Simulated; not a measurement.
## Geometry relaxation, with input and output: SbS (part 1 of 3)

- system: SbS (P-1, 4 atoms in the cell)
- method: DFT, r2SCAN, PAW with the program's default frozen-core files, scalar-relativistic, no spin polarisation

The structure derives from a Materials Project entry. It belongs to a series of runs on one base structure; here: cell and atoms relaxed, PAW files.

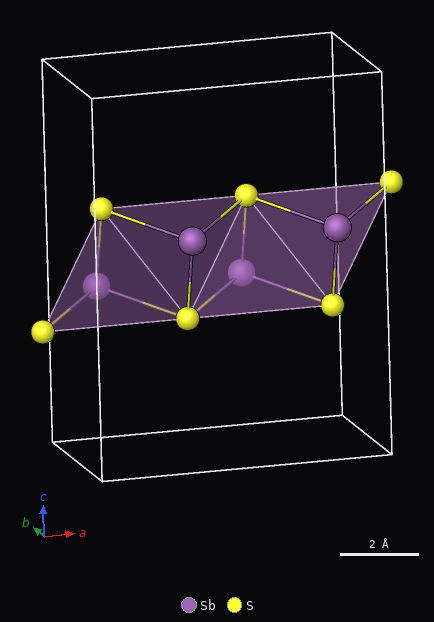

Fig. 1: The structure as given in the input (polyhedral view of the 2 × 1 repeat of the cell, with the vacuum cut short, seen slightly off an axis; polyhedra are completed across the faces of the cell).

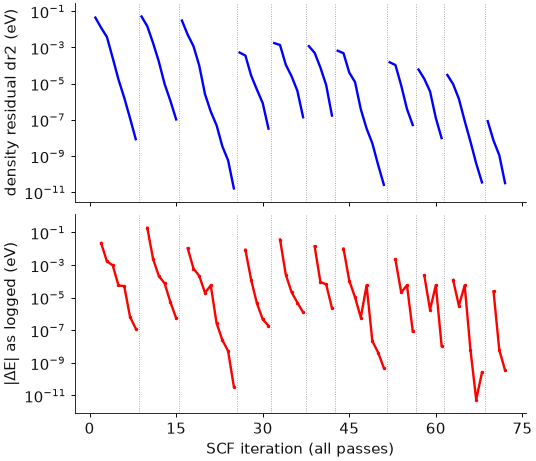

Fig. 2: Convergence of the self-consistent field: density residual dr2 and size of the energy change against the SCF iteration. The dotted lines part the SCF passes of the relaxation: geometry steps, rejected trials and re-solves on a re-selected basis. The 11 passes take 4 to 10 iterations each, 72 in all.

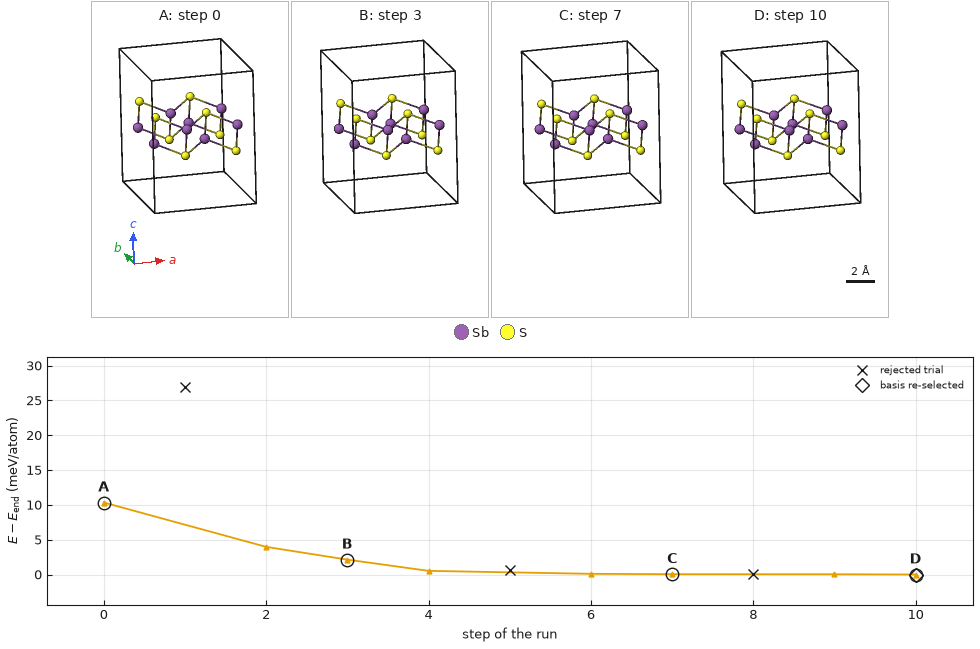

Fig. 3: Frames of the relaxation (ball-and-stick view of the 2 × 2 repeat of the cell, with the vacuum cut short, seen slightly off an axis) above the curves, on which the letters mark them (the first geometry is step 0 here and step 1 in the log).

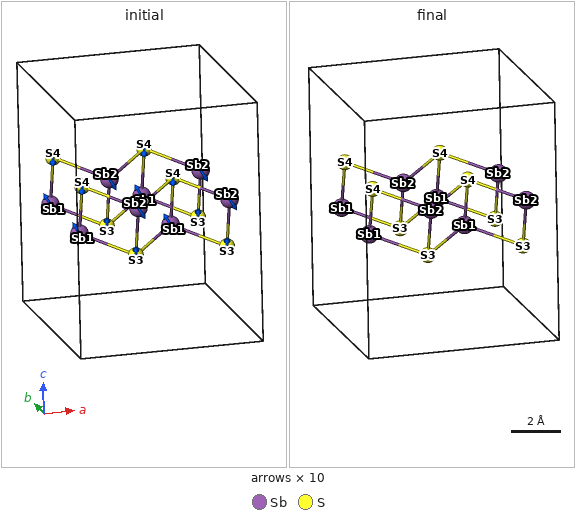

Fig. 4: Before (left) and after (right) the relaxation, at one scale (ball-and-stick view of the 2 × 2 repeat of the cell, with the vacuum cut short, seen slightly off an axis). The blue arrows give the displacements (without the part carried along by the change of the cell), magnified 10 times. The energy falls by 10.3 meV per atom in 9 geometry steps. The largest force component goes from 0.39 to 0.0018 eV/Å. The line search rejected the trial steps at points 1, 5, 8 (counted from 0) and went back. The largest moves relative to the cell, 0.059 Å, are those of S3 and S4. By element the largest moves are S 0.059 Å, Sb 0.056 Å. In the plane the drawn cell goes a 7.739 → 8.075 Å (+4.3 %), b 10.016 → 9.696 Å (−3.2 %). Distances before and after: Sb1–S3 2.887 → 2.860 Å, Sb1–S4 2.419 → 2.393 Å. Among the angles that change: S4–Sb2–S4 85.9° → 91.0°, Sb2–S4–Sb2 85.9° → 91.0°. The space group stays P-1 (No. 2). A last SCF at the same geometry on a re-selected plane-wave basis shifts the energy by next to nothing (0.0 meV per atom). (Atoms are counted from 1 in the order of the input.)

The input that produced these results follows, with the program's output.

## Input
```yaml
crystal:
  lattice:
    - [3.86944, 0.0, 0.0]
    - [0.05082, 5.007633, 0.0]
    - [0.372685, 1.096106, 10.297575]
  atoms:
    - { symbol: Sb, position: [0.269068, 0.807634, 0.421306] }
    - { symbol: Sb, position: [0.730932, 0.192366, 0.578694] }
    - { symbol: S, position: [0.76149, 0.424509, 0.361656] }
    - { symbol: S, position: [0.23851, 0.575491, 0.638344] }
kpoints:
  mp_grid: { grid: [9, 7, 4] }
scf:
  occupations: { method: fermi_dirac, width: 0.05 }
hamiltonian:
  xc: r2scan
  pseudopotentials: { kind: paw }
output:
  forces: true
  stress: true
relax:
  f_tol: 0.005
  max_steps: 50
  cell: {}
```

Launched with:
```bash
dft run input.yaml --threads 1 --pin off --max-ram 3072MiB --backend cpu --events-out ev --progress --plain --runs-dir out
```

## The program's output
```
Engine: dft, x86_64-unknown-linux-gnu
Pseudopotentials: kind: paw
Pseudopotential: Sb, paw, valence charge 15, recommended cutoff 500 eV (meta_gga), Sb.paw
Pseudopotential: S, paw, valence charge 6, recommended cutoff 500 eV (meta_gga), S.paw
Functional definition: r2SCAN
  parameter k0 = 0.174
  parameter k1 = 0.065
  parameter a1 = 4.9479
  exchange = r2scan_x(k0 = k0, k1 = k1, a1 = a1)
  correlation = r2scan_c
Crystal: 4 atoms, lattice volume = 199.533 Å³
Basis set: ecut = 500 eV, 5049 PW (Γ), exchange–correlation on 120×160×320 points (64 copies of the dense FFT grid, shifted against one another)
Bands: 26, of which v1, the nominal top of the filled ones, is band 21 counted from 1 (20 counted from 0)
Symmetry: 2 space group operations
Space group: P-1 (ITA 2), of the structure as read, at distance tolerance 5.8e-5 Å
k-points: 127 of 252
Non-local potential: Sb, projectors of the file, l = 0: 2, l = 1: 2, l = 2: 2, l = 3: 2
Non-local potential: S, projectors of the file, l = 0: 2, l = 1: 2, l = 2: 2
PAW form: soft (Blöchl's): semilocal exchange-correlation on the pseudo side does not see the compensation charge
PAW frozen core: Sb, regenerated for the run's functional (the file was generated under x = pbe(κ = 0.804, μ = 0.2195149727645171), c = pbe(β = 0.06672455060314922))
PAW frozen core: S, regenerated for the run's functional (the file was generated under x = pbe(κ = 0.804, μ = 0.2195149727645171), c = pbe(β = 0.06672455060314922))
PAW one-centre angular grid: Sb, 590 points (default); XC on 160 Gauss nodes
PAW one-centre angular grid: S, 302 points (default); XC on 160 Gauss nodes
Initial density: superposition of atomic densities (neutral atoms: chi_scale 0, normalization atom), corrected by the library's trained network
Initial wavefunctions: pseudopotential atomic-orbital guess
Functional: x = r2scan, c = r2scan; τ floored in thin density (d = 2e-4 eV/Å³)
SCF iter   1: F=—  HF=-14809.939664 eV  |F-HF|=—  |Δ(HF+E_count)|=         —  Δρ=4.44e-3  dr2=4.46e-2  dr2_τ=1.61e-2  ethr=1.77e-3  ⟨swp⟩=8.3  Hψ=17168  notcnv=0
preconditioner: auto → LDOS  [insulator: Δε(μ)=0.155 eV  Ē_g=8.754 eV  σ=0.050 eV  W_gap=0.63  n_scr=32 (ndim 8)  ℏωp=12.3 eV  f_vac=0.439  D(μ)=0.95/eV (n_scr^D=2)  ε∞_Penn≈3.0  β→1.0]
SCF iter   2: F=—  HF=-14809.961896 eV  |F-HF|=—  |Δ(HF+E_count)|=   2.22e-2  Δρ=1.80e-3  dr2=1.22e-2  dr2_τ=2.88e-4  ethr=1.06e-4  ⟨swp⟩=3.0  Hψ=7952  notcnv=0  defer=11
SCF iter   3: F=—  HF=-14809.960221 eV  |F-HF|=—  |Δ(HF+E_count)|=   1.67e-3  Δρ=9.05e-4  dr2=3.80e-3  dr2_τ=1.18e-4  ethr=2.90e-5  ⟨swp⟩=2.7  Hψ=6668  notcnv=0  defer=11
SCF iter   4: F=—  HF=-14809.959257 eV  |F-HF|=—  |Δ(HF+E_count)|=   9.64e-4  Δρ=2.87e-4  dr2=2.64e-4  dr2_τ=5.38e-6  ethr=9.05e-6  ⟨swp⟩=3.0  Hψ=6059  notcnv=0  defer=11
SCF iter   5: F=—  HF=-14809.959200 eV  |F-HF|=—  |Δ(HF+E_count)|=   5.64e-5  Δρ=7.20e-5  dr2=1.71e-5  dr2_τ=3.82e-7  ethr=6.28e-7  ⟨swp⟩=3.0  Hψ=6204  notcnv=0  defer=11
SCF iter   6: F=—  HF=-14809.959149 eV  |F-HF|=—  |Δ(HF+E_count)|=   5.09e-5  Δρ=2.50e-5  dr2=1.67e-6  dr2_τ=5.86e-8  ethr=4.08e-8  ⟨swp⟩=2.1  Hψ=4589  notcnv=0  defer=11
SCF iter   7: F=—  HF=-14809.959150 eV  |F-HF|=—  |Δ(HF+E_count)|=   6.75e-7  Δρ=7.86e-6  dr2=1.25e-7  dr2_τ=4.71e-9  ethr=3.98e-9  ⟨swp⟩=2.0  Hψ=5974  notcnv=0  defer=11
SCF iter   8: F=-14809.959150 eV  HF=-14809.959150 eV  |F-HF|=4.58e-9  |Δ(HF+E_count)|=   1.25e-7  Δρ=2.06e-6  dr2=8.45e-9  dr2_τ=5.42e-10  ethr=2.38e-10  ⟨swp⟩=5.0  Hψ=11482  notcnv=0
SCF 1 converged in 8 iterations: F = -14809.959150 eV  dr2 = 8.45e-9
  greatest PAW one-centre occupation: 0.994 electrons in one spin orbital (limit 2), on the Sb atom at site 1 (counted from 0), in its partial waves of l = 2
relax step   1: F+E_penalty+E_count = -14809.95915021 eV  Δ(F+E_penalty+E_count) = +0.000e0 eV  max|allowed force component| = 3.856e-1 eV/Å  Δτ_max = 0.0000 Å  P = -0.639 GPa  Ω = 199.533 Å³  (8 SCF iters, dr2 threshold 1.00e-7 eV, accepted)
Crystal: 4 atoms, lattice volume = 197.821 Å³
Basis set: ecut = 500 eV, 4999 PW (Γ), exchange–correlation on 120×160×320 points (64 copies of the dense FFT grid, shifted against one another)
Initial density: handed on by an earlier stage of this run
Initial wavefunctions: those handed on with the density
iter 1 solved again at ethr=1.20e-4 eV; its pass at ethr=3.10e-3 eV (dr2=5.04e-2 eV) is discarded
SCF iter   1: F=—  HF=-14809.703133 eV  |F-HF|=—  |Δ(HF+E_count)|=         —  Δρ=5.35e-3  dr2=5.13e-2  dr2_τ=2.52e-1  ethr=1.20e-4  ⟨swp⟩=1.4  Hψ=21053  notcnv=0
automatic band count: iteration 1 solves 25 bands in place of 26: the levels show a gap, and the empty bands left out lie too high to hold charge; the band table lists the bands solved (type scf.n_extra_bands for more)
preconditioner: auto → LDOS  [metal: Δε(μ)=0.065 eV  Ē_g=8.608 eV  σ=0.050 eV  W_gap=0.31  n_scr=32 (ndim 8)  ℏωp=12.4 eV  f_vac=0.449  D(μ)=1.15/eV (n_scr^D=2)  β→1.0]
SCF iter   2: F=—  HF=-14809.895175 eV  |F-HF|=—  |Δ(HF+E_count)|=   1.92e-1  Δρ=1.85e-3  dr2=1.48e-2  dr2_τ=5.75e-4  ethr=1.20e-4  ⟨swp⟩=8.3  Hψ=13800  notcnv=0  defer=27
automatic band count: iteration 2 solves 26 bands in place of 25: the levels no longer show a gap clear of their residuals, so the SCF keeps every band
SCF iter   3: F=—  HF=-14809.892833 eV  |F-HF|=—  |Δ(HF+E_count)|=   2.34e-3  Δρ=6.58e-4  dr2=1.75e-3  dr2_τ=6.20e-5  ethr=3.51e-5  ⟨swp⟩=2.3  Hψ=5966  notcnv=0  defer=27
SCF iter   4: F=—  HF=-14809.892622 eV  |F-HF|=—  |Δ(HF+E_count)|=   2.11e-4  Δρ=2.28e-4  dr2=1.65e-4  dr2_τ=9.98e-6  ethr=4.18e-6  ⟨swp⟩=2.1  Hψ=5909  notcnv=0  defer=27
SCF iter   5: F=—  HF=-14809.892547 eV  |F-HF|=—  |Δ(HF+E_count)|=   7.49e-5  Δρ=6.34e-5  dr2=9.52e-6  dr2_τ=6.21e-7  ethr=3.93e-7  ⟨swp⟩=3.0  Hψ=6148  notcnv=0  defer=27
SCF iter   6: F=—  HF=-14809.892552 eV  |F-HF|=—  |Δ(HF+E_count)|=   5.31e-6  Δρ=2.22e-5  dr2=1.12e-6  dr2_τ=4.12e-8  ethr=2.27e-8  ⟨swp⟩=2.0  Hψ=4531  notcnv=0  defer=27
SCF iter   7: F=-14809.892553 eV  HF=-14809.892553 eV  |F-HF|=6.60e-8  |Δ(HF+E_count)|=   5.49e-7  Δρ=7.68e-6  dr2=1.05e-7  dr2_τ=4.87e-9  ethr=9.52e-10  ⟨swp⟩=5.0  Hψ=11692  notcnv=0
SCF 2 converged in 7 iterations: F = -14809.892553 eV  dr2 = 1.05e-7
relax step   2: F+E_penalty+E_count = -14809.89255289 eV  Δ(F+E_penalty+E_count) = +6.660e-2 eV  max|allowed force component| = 7.816e-1 eV/Å  Δτ_max = 0.1474 Å  P = +0.662 GPa  Ω = 197.821 Å³  energy of the carried Pulay correction = +7.938e-5 eV  (7 SCF iters, dr2 threshold 4.00e-7 eV, rejected (line search))
Crystal: 4 atoms, lattice volume = 198.330 Å³
Basis set: ecut = 500 eV, 5009 PW (Γ), exchange–correlation on 120×160×320 points (64 copies of the dense FFT grid, shifted against one another)
iter 1 solved again at ethr=7.45e-5 eV; its pass at ethr=3.10e-3 eV (dr2=3.13e-2 eV) is discarded
SCF iter   1: F=—  HF=-14809.974877 eV  |F-HF|=—  |Δ(HF+E_count)|=         —  Δρ=4.35e-3  dr2=3.07e-2  dr2_τ=1.79e-1  ethr=7.45e-5  ⟨swp⟩=2.2  Hψ=20471  notcnv=0
preconditioner: auto → LDOS  [metal: Δε(μ)=0.085 eV  Ē_g=8.839 eV  σ=0.050 eV  W_gap=0.40  n_scr=32 (ndim 8)  ℏωp=12.4 eV  f_vac=0.444  D(μ)=1.09/eV (n_scr^D=2)  β→1.0]
SCF iter   2: F=—  HF=-14809.985525 eV  |F-HF|=—  |Δ(HF+E_count)|=   1.06e-2  Δρ=1.27e-3  dr2=5.07e-3  dr2_τ=1.51e-4  ethr=7.31e-5  ⟨swp⟩=4.1  Hψ=8236  notcnv=0  defer=1
SCF iter   3: F=—  HF=-14809.984913 eV  |F-HF|=—  |Δ(HF+E_count)|=   6.12e-4  Δρ=5.13e-4  dr2=1.18e-3  dr2_τ=2.27e-5  ethr=1.21e-5  ⟨swp⟩=2.1  Hψ=5271  notcnv=0  defer=1
SCF iter   4: F=—  HF=-14809.984697 eV  |F-HF|=—  |Δ(HF+E_count)|=   2.16e-4  Δρ=1.86e-4  dr2=1.00e-4  dr2_τ=5.58e-6  ethr=2.80e-6  ⟨swp⟩=2.9  Hψ=6019  notcnv=0  defer=1
SCF iter   5: F=—  HF=-14809.984677 eV  |F-HF|=—  |Δ(HF+E_count)|=   1.98e-5  Δρ=3.50e-5  dr2=2.60e-6  dr2_τ=3.03e-7  ethr=2.39e-7  ⟨swp⟩=2.0  Hψ=5944  notcnv=0  defer=1
SCF iter   6: F=—  HF=-14809.984621 eV  |F-HF|=—  |Δ(HF+E_count)|=   5.65e-5  Δρ=1.19e-5  dr2=2.82e-7  dr2_τ=1.20e-8  ethr=6.19e-9  ⟨swp⟩=2.0  Hψ=5986  notcnv=0  defer=1
SCF iter   7: F=—  HF=-14809.984621 eV  |F-HF|=—  |Δ(HF+E_count)|=   2.75e-7  Δρ=4.80e-6  dr2=5.05e-8  dr2_τ=2.76e-9  ethr=6.72e-10  ⟨swp⟩=2.0  Hψ=5978  notcnv=0  defer=1
SCF iter   8: F=—  HF=-14809.984621 eV  |F-HF|=—  |Δ(HF+E_count)|=   2.53e-8  Δρ=1.38e-6  dr2=3.46e-9  dr2_τ=1.28e-10  ethr=1.20e-10  ⟨swp⟩=2.0  Hψ=5979  notcnv=0  defer=1
SCF iter   9: F=—  HF=-14809.984621 eV  |F-HF|=—  |Δ(HF+E_count)|=   5.33e-9  Δρ=4.55e-7  dr2=5.76e-10  dr2_τ=3.08e-11  ethr=8.25e-12  ⟨swp⟩=2.0  Hψ=5996  notcnv=0  defer=1
SCF iter  10: F=-14809.984621 eV  HF=-14809.984621 eV  |F-HF|=3.09e-11  |Δ(HF+E_count)|=  3.46e-11  Δρ=1.06e-7  dr2=1.61e-11  dr2_τ=9.99e-13  ethr=1.00e-12  ⟨swp⟩=4.0  Hψ=15218  notcnv=0
SCF 3 converged in 10 iterations: F = -14809.984621 eV  dr2 = 1.61e-11
relax step   3: F+E_penalty+E_count = -14809.98462126 eV  Δ(F+E_penalty+E_count) = -2.547e-2 eV  max|allowed force component| = 5.415e-2 eV/Å  Δτ_max = 0.0482 Å  P = +0.112 GPa  Ω = 198.330 Å³  energy of the carried Pulay correction = +5.570e-5 eV  (10 SCF iters, accepted)
Crystal: 4 atoms, lattice volume = 198.944 Å³
Basis set: ecut = 500 eV, 5019 PW (Γ), exchange–correlation on 120×160×320 points (64 copies of the dense FFT grid, shifted against one another)
iter 1 solved again at ethr=1.26e-6 eV; its pass at ethr=3.10e-3 eV (dr2=5.29e-4 eV) is discarded
SCF iter   1: F=—  HF=-14809.983401 eV  |F-HF|=—  |Δ(HF+E_count)|=         —  Δρ=5.44e-4  dr2=5.22e-4  dr2_τ=7.10e-3  ethr=1.26e-6  ⟨swp⟩=2.4  Hψ=21800  notcnv=0
preconditioner: auto → LDOS  [metal: Δε(μ)=0.071 eV  Ē_g=8.913 eV  σ=0.050 eV  W_gap=0.32  n_scr=32 (ndim 8)  ℏωp=12.3 eV  f_vac=0.445  D(μ)=1.06/eV (n_scr^D=2)  β→1.0]
SCF iter   2: F=—  HF=-14809.992081 eV  |F-HF|=—  |Δ(HF+E_count)|=   8.68e-3  Δρ=3.28e-4  dr2=3.56e-4  dr2_τ=9.52e-6  ethr=1.24e-6  ⟨swp⟩=3.1  Hψ=7047  notcnv=0
SCF iter   3: F=—  HF=-14809.991960 eV  |F-HF|=—  |Δ(HF+E_count)|=   1.21e-4  Δρ=1.29e-4  dr2=2.77e-5  dr2_τ=1.65e-6  ethr=8.48e-7  ⟨swp⟩=2.0  Hψ=6019  notcnv=0
SCF iter   4: F=—  HF=-14809.991965 eV  |F-HF|=—  |Δ(HF+E_count)|=   4.46e-6  Δρ=3.64e-5  dr2=4.63e-6  dr2_τ=1.65e-7  ethr=6.60e-8  ⟨swp⟩=2.0  Hψ=5989  notcnv=0
SCF iter   5: F=—  HF=-14809.991964 eV  |F-HF|=—  |Δ(HF+E_count)|=   4.71e-7  Δρ=1.66e-5  dr2=8.42e-7  dr2_τ=2.43e-8  ethr=1.10e-8  ⟨swp⟩=3.0  Hψ=6041  notcnv=0
SCF iter   6: F=-14809.991964 eV  HF=-14809.991964 eV  |F-HF|=8.87e-9  |Δ(HF+E_count)|=   1.90e-7  Δρ=4.09e-6  dr2=3.25e-8  dr2_τ=1.69e-9  ethr=9.52e-10  ⟨swp⟩=5.0  Hψ=11404  notcnv=0
SCF 4 converged in 6 iterations: F = -14809.991964 eV  dr2 = 3.25e-8
relax step   4: F+E_penalty+E_count = -14809.99196429 eV  Δ(F+E_penalty+E_count) = -7.343e-3 eV  max|allowed force component| = 7.209e-2 eV/Å  Δτ_max = 0.0134 Å  P = +0.163 GPa  Ω = 198.944 Å³  energy of the carried Pulay correction = +2.725e-5 eV  (6 SCF iters, dr2 threshold 4.00e-7 eV, accepted)
Crystal: 4 atoms, lattice volume = 200.676 Å³
Basis set: ecut = 500 eV, 5111 PW (Γ), exchange–correlation on 120×160×320 points (64 copies of the dense FFT grid, shifted against one another)
iter 1 solved again at ethr=3.48e-6 eV; its pass at ethr=3.10e-3 eV (dr2=1.46e-3 eV) is discarded
SCF iter   1: F=—  HF=-14809.961872 eV  |F-HF|=—  |Δ(HF+E_count)|=         —  Δρ=1.05e-3  dr2=1.74e-3  dr2_τ=2.64e-2  ethr=3.48e-6  ⟨swp⟩=3.1  Hψ=22828  notcnv=0
preconditioner: auto → LDOS  [insulator: Δε(μ)=0.134 eV  Ē_g=8.924 eV  σ=0.050 eV  W_gap=0.55  n_scr=32 (ndim 8)  ℏωp=12.3 eV  f_vac=0.447  D(μ)=1.10/eV (n_scr^D=2)  ε∞_Penn≈2.9  β→1.0]
SCF iter   2: F=—  HF=-14809.998691 eV  |F-HF|=—  |Δ(HF+E_count)|=   3.68e-2  Δρ=6.57e-4  dr2=1.37e-3  dr2_τ=3.33e-5  ethr=3.48e-6  ⟨swp⟩=3.0  Hψ=7385  notcnv=0
SCF iter   3: F=—  HF=-14809.998431 eV  |F-HF|=—  |Δ(HF+E_count)|=   2.59e-4  Δρ=2.62e-4  dr2=1.11e-4  dr2_τ=4.25e-6  ethr=3.25e-6  ⟨swp⟩=2.0  Hψ=6021  notcnv=0
SCF iter   4: F=—  HF=-14809.998410 eV  |F-HF|=—  |Δ(HF+E_count)|=   2.16e-5  Δρ=8.70e-5  dr2=2.57e-5  dr2_τ=9.15e-7  ethr=2.65e-7  ⟨swp⟩=2.0  Hψ=5978  notcnv=0
SCF iter   5: F=—  HF=-14809.998405 eV  |F-HF|=—  |Δ(HF+E_count)|=   5.01e-6  Δρ=4.18e-5  dr2=4.07e-6  dr2_τ=1.27e-7  ethr=6.13e-8  ⟨swp⟩=2.0  Hψ=5835  notcnv=0
SCF iter   6: F=-14809.998404 eV  HF=-14809.998404 eV  |F-HF|=3.35e-10  |Δ(HF+E_count)|=   1.25e-6  Δρ=9.73e-6  dr2=1.39e-7  dr2_τ=6.70e-9  ethr=9.52e-10  ⟨swp⟩=3.4  Hψ=13946  notcnv=0
SCF 5 converged in 6 iterations: F = -14809.998404 eV  dr2 = 1.39e-7
relax step   5: F+E_penalty+E_count = -14809.99840357 eV  Δ(F+E_penalty+E_count) = -6.439e-3 eV  max|allowed force component| = 1.265e-1 eV/Å  Δτ_max = 0.0256 Å  P = +0.174 GPa  Ω = 200.676 Å³  energy of the carried Pulay correction = -5.260e-5 eV  (6 SCF iters, dr2 threshold 4.00e-7 eV, accepted)
Crystal: 4 atoms, lattice volume = 202.415 Å³
Basis set: ecut = 500 eV, 5159 PW (Γ), exchange–correlation on 120×160×320 points (64 copies of the dense FFT grid, shifted against one another)
iter 1 solved again at ethr=2.75e-6 eV; its pass at ethr=3.10e-3 eV (dr2=1.16e-3 eV) is discarded
```

A run of the calculation behind this (4 atoms in its input) took 14 min on one thread of Arm Neoverse V1, with a peak memory of 1.2 GiB. The host was shared, so the time is rough. The program was a development build.
